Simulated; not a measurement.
**Energy of MgO along a shift of atoms along one path**

System: MgO (P6₃mc, 8 atoms in the cell).
Method: DFT PBEsol, scalar-relativistic, plane waves, PAW, PAW set soft_1, no spin polarisation.

The 5 runs differ only in the geometry, by a shift of atoms along one path in a fixed cell. The shift s is measured from run 3: O6 moves along the Cartesian direction (0.00, 1.00, 0.00), and Mg1, Mg2, Mg3, Mg4, O5, O7 and O8 with it in fixed proportion. The structure derives from a Materials Project entry.

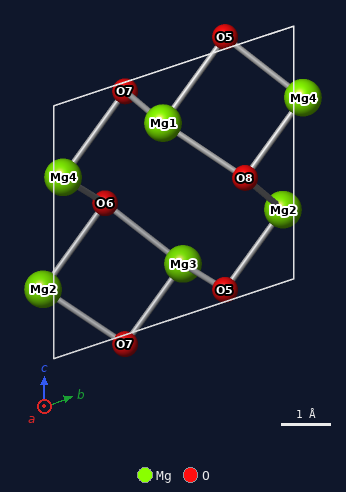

Figure 1. The structure of run 3 (ball-and-stick view of the cell of the calculation, along the a axis; atoms are numbered from 1 in the order of the input). An atom can appear more than once, as a periodic image.

**Input of run 3**
```yaml
crystal:
  lattice:
    - [3.4947663887, 0.0, 0.0]
    - [1.7473831944, -3.0265564729, -4.1947132255]
    - [1.7473831943, 3.0265564729, -4.1947132255]
  atoms:
    - { symbol: Mg, position: [0.8785072964, 0.4548260369, 0.7881593703] }
    - { symbol: Mg, position: [0.3785072964, 0.9548260369, 0.2881593703] }
    - { symbol: Mg, position: [0.1285072964, 0.5381593703, 0.2048260369] }
    - { symbol: Mg, position: [0.6285072964, 0.0381593703, 0.7048260369] }
    - { symbol: O, position: [0.6196718646, 0.7136614687, 0.0469948021] }
    - { symbol: O, position: [0.1196718646, 0.2136614687, 0.5469948021] }
    - { symbol: O, position: [0.3696718646, 0.2969948021, 0.9636614687] }
    - { symbol: O, position: [0.8696718646, 0.7969948021, 0.4636614687] }
basis:
  ecutwfc: 520.0
kpoints:
  mp_grid: { grid: [8, 8, 8] }
hamiltonian:
  xc: pbesol
  pseudopotentials: { kind: paw, paw: { folder: soft_1 } }
scf:
  occupations: { method: gaussian, width: 0.05 }
output:
  forces: true
  stress: true
  eigenvalues: true
```

Command:
```bash
dft run input.yaml --threads 2 --pin off --max-ram 4096MiB --backend cpu --events-out ev --progress --plain --runs-dir out
```

Lattice vectors (Å) and fractional positions of run 3:
```
   3.494766    0.000000    0.000000
   1.747383   -3.026556   -4.194713
   1.747383    3.026556   -4.194713
Mg  0.878507  0.454826  0.788159
Mg  0.378507  0.954826  0.288159
Mg  0.128507  0.538159  0.204826
Mg  0.628507  0.038159  0.704826
O   0.619672  0.713661  0.046995
O   0.119672  0.213661  0.546995
O   0.369672  0.296995  0.963661
O   0.869672  0.796995  0.463661
```

Run 4 differs from it as follows:
```diff
-    - { symbol: Mg, position: [0.8785072964, 0.4548260369, 0.7881593703] }
-    - { symbol: Mg, position: [0.3785072964, 0.9548260369, 0.2881593703] }
-    - { symbol: Mg, position: [0.1285072964, 0.5381593703, 0.2048260369] }
-    - { symbol: Mg, position: [0.6285072964, 0.0381593703, 0.7048260369] }
-    - { symbol: O, position: [0.6196718646, 0.7136614687, 0.0469948021] }
-    - { symbol: O, position: [0.1196718646, 0.2136614687, 0.5469948021] }
-    - { symbol: O, position: [0.3696718646, 0.2969948021, 0.9636614687] }
-    - { symbol: O, position: [0.8696718646, 0.7969948021, 0.4636614687] }
+    - { symbol: Mg, position: [0.8785072964, 0.4515434451, 0.7914419622] }
+    - { symbol: Mg, position: [0.3785072964, 0.9515434451, 0.2914419622] }
+    - { symbol: Mg, position: [0.1285072964, 0.5414419622, 0.2015434451] }
+    - { symbol: Mg, position: [0.6285072964, 0.0414419622, 0.7015434451] }
+    - { symbol: O, position: [0.6196718646, 0.7068880943, 0.0537681764] }
+    - { symbol: O, position: [0.1196718646, 0.2068880943, 0.5537681764] }
+    - { symbol: O, position: [0.3696718646, 0.3037681764, 0.9568880943] }
+    - { symbol: O, position: [0.8696718646, 0.8037681764, 0.4568880943] }
```

**Results, with one run withheld**

| run | shift s of O6 (Å) | free energy per atom, from the lowest run given (meV) | pressure (GPa) | gap on the mesh (eV) | force along the path (eV/Å) |
| --- | --- | --- | --- | --- | --- |
| 1 | −0.0820 | 38.69 | 2.02 | 3.25 | 8.187 |
| 2 | −0.0410 | 8.91 | 0.80 | 3.28 | 3.616 |
| 3 | 0.0000 | 0.00 | 0.43 | 3.29 | 0.000 |
| 4 | 0.0410 | ? | ? | ? | ? |
| 5 | 0.1230 | 59.98 | 3.07 | 3.20 | −7.013 |

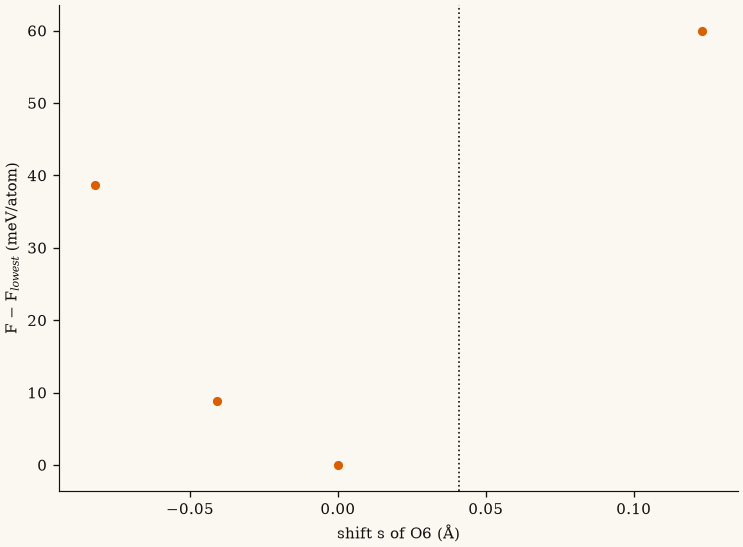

Figure 2. Free energy per atom of the runs given; the dotted line marks run 4.

Fit the runs given and predict run 4.

A quadratic polynomial in the coordinate, fitted to the 4 runs given, misses them by at most 1.60 meV per atom. With x = s − 0.0000, it reads F = −1.0638 − 87.349 x + 4752.1 x² (meV per atom). At run 4 it gives 3.34 meV per atom, and the run itself gives 7.66. The slope of the fit gives a force −dF/ds of −2.419 eV/Å along the path (summed over the atoms that move), and the printed forces give −2.881 eV/Å. The fit has its minimum at s = 0.0092 Å. The fit misses that run by 4.32 meV per atom. The gap on the mesh lies between 3.20 eV (run 5) and 3.29 eV (run 3); run 4 has 3.28 eV. These are gaps of this functional on this mesh, which can miss the band edges; they aren't the measured gap.

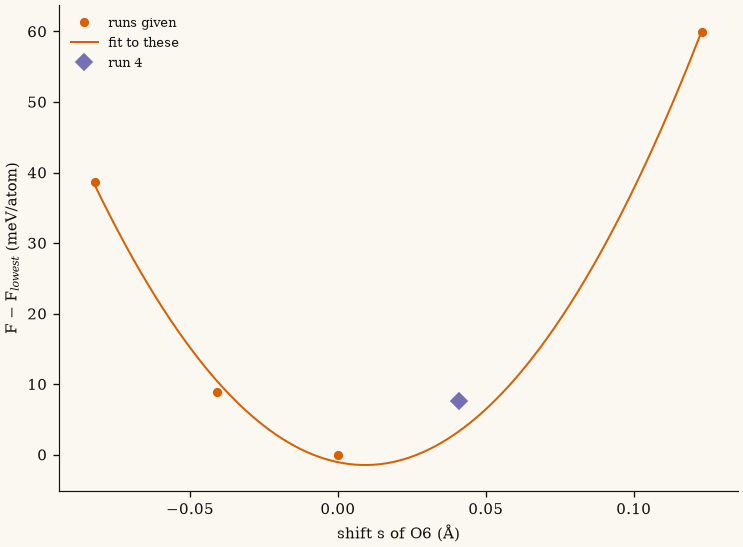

Figure 3. The fit and the withheld run.

**Output, shortened to warnings, some set-up lines, iterations and results (run 4)**
```
Warning: [file] the record states the generating functional pbe (its physics header spells it `PBE`), which answers neither for hamiltonian.xc's functional nor for the pbesol family's — results may be inconsistent (PPs are generated against a specific XC)
Warning: [file] the record states the generating functional pbe (its physics header spells it `PBE`), which answers neither for hamiltonian.xc's functional nor for the pbesol family's — results may be inconsistent (PPs are generated against a specific XC)
Basis set: ecut = 520 eV, 2371 PW (Γ), exchange–correlation on 54×90×90 points (8 copies of the dense FFT grid, shifted against one another)
Symmetry: 8 space group operations
k-points: 95 of 512 (time reversal used)
Initial density: superposition of atomic densities (chi_scale 0.1, normalization cell, long waves kept (reshape's long-wave potential 0.00 eV rms))
[...]
SCF iter   1: F=—  HF=-9903.424414 eV  |F-HF|=—  |Δ(HF+E_count)|=         —  Δρ=6.77e-2  dr2=3.04e0  ethr=3.10e-3  ⟨swp⟩=7.1  Hψ=17153  notcnv=0  defer=15
SCF iter   2: F=—  HF=-9902.950920 eV  |F-HF|=—  |Δ(HF+E_count)|=   4.73e-1  Δρ=3.52e-2  dr2=1.00e0  ethr=3.10e-3  ⟨swp⟩=2.0  Hψ=7211  notcnv=0  defer=323
SCF iter   3: F=—  HF=-9902.870060 eV  |F-HF|=—  |Δ(HF+E_count)|=   8.09e-2  Δρ=5.67e-3  dr2=4.75e-2  ethr=1.56e-3  ⟨swp⟩=3.1  Hψ=6562  notcnv=0  defer=323
SCF iter   4: F=—  HF=-9902.869079 eV  |F-HF|=—  |Δ(HF+E_count)|=   9.81e-4  Δρ=1.99e-3  dr2=2.70e-3  ethr=7.41e-5  ⟨swp⟩=2.8  Hψ=6253  notcnv=0  defer=323
SCF iter   5: F=—  HF=-9902.870842 eV  |F-HF|=—  |Δ(HF+E_count)|=   1.76e-3  Δρ=1.69e-3  dr2=1.82e-3  ethr=4.21e-6  ⟨swp⟩=2.0  Hψ=5340  notcnv=0  defer=228
SCF iter   6: F=—  HF=-9902.870513 eV  |F-HF|=—  |Δ(HF+E_count)|=   3.30e-4  Δρ=1.49e-4  dr2=9.90e-6  ethr=2.84e-6  ⟨swp⟩=2.0  Hψ=4905  notcnv=0  defer=228
SCF iter   7: F=—  HF=-9902.870536 eV  |F-HF|=—  |Δ(HF+E_count)|=   2.33e-5  Δρ=1.71e-5  dr2=1.32e-7  ethr=1.55e-8  ⟨swp⟩=2.0  Hψ=5209  notcnv=0  defer=228
SCF iter   8: F=-9902.870536 eV  HF=-9902.870536 eV  |F-HF|=3.20e-10  |Δ(HF+E_count)|=   1.67e-7  Δρ=3.46e-6  dr2=7.99e-9  ethr=1.56e-10  ⟨swp⟩=10.7  Hψ=16117  notcnv=0
SCF 1 converged in 8 iterations: F = -9902.870536 eV  dr2 = 7.99e-9
SCF converged after 8 iterations
Free energy (F): -9902.870536 eV
Harris-Foulkes:  -9902.870536 eV  (|F-HF|=3.20e-10)
Internal energy: -9902.870536 eV  (E = F + TS)
E sigma→0 (E₀):  -9902.870536 eV
Fermi energy:    7.555093 eV
--- Per-component energies (eV) ---
  E_band       = -1300.288618
  E_kinetic    = 967.606680
  E_local      = -7677.599697  (includes V_loc(G=0)·N_el)
  E_nonlocal   = 991.525446
  E_hartree    = 2632.256189
  E_xc         = -395.546337
  E_vxc        = -509.356265  (∫ρ·V_xc dr)
  E_paw        = -1784.825793  (= ΣΔE_a)
  E_vpaw       = -336.980850  (= ΣTr[D̂ρ^β])
  E_aug_tail   = 0.000829  (compensation charges beyond the density's cutoff)
  E_ewald      = -4636.664455
  E_core_change = 0.376601  (= ΣΔE_core)
  E_smearing   = -0.000000  (= −TS)
  E_closure    = 0.000000  (closes the sum)
  Σ components = -9902.870536   (vs F -9902.870536, Δ=0.00e0)
--- Forces (eV/Å), atoms counted from 1 ---
  atom   1  Mg     0.00000000    -0.38582055    -0.37798967
  atom   2  Mg     0.00000000    -0.38582055    -0.37798967
  atom   3  Mg    -0.00000000     0.38582055    -0.37798967
  atom   4  Mg    -0.00000000     0.38582055    -0.37798967
  atom   5  O      0.00000000    -0.53324298     0.37798089
  atom   6  O      0.00000000    -0.53324298     0.37798089
  atom   7  O     -0.00000000     0.53324298     0.37798089
  atom   8  O     -0.00000000     0.53324298     0.37798089
  max |Σ_I F_I| component: 3.51e-5 eV/Å
--- Stress (GPa, compression-positive) ---
        3.704320       0.000000      -0.000000
        0.000000      -3.155742      -0.000000
       -0.000000      -0.000000       1.730068
  P = ⅓ Tr σ = 0.7595 GPa (7.595 kbar)
```

Warnings of the run: the PAW datasets were made with another functional.

Cost: 5 timed runs behind this (PBEsol single point; inputs of 8 atoms) took 35 to 36 s of wall time each (median 35 s), on 2 threads of Arm Neoverse N1. The hosts were shared, so the times are rough. The program was a development build.
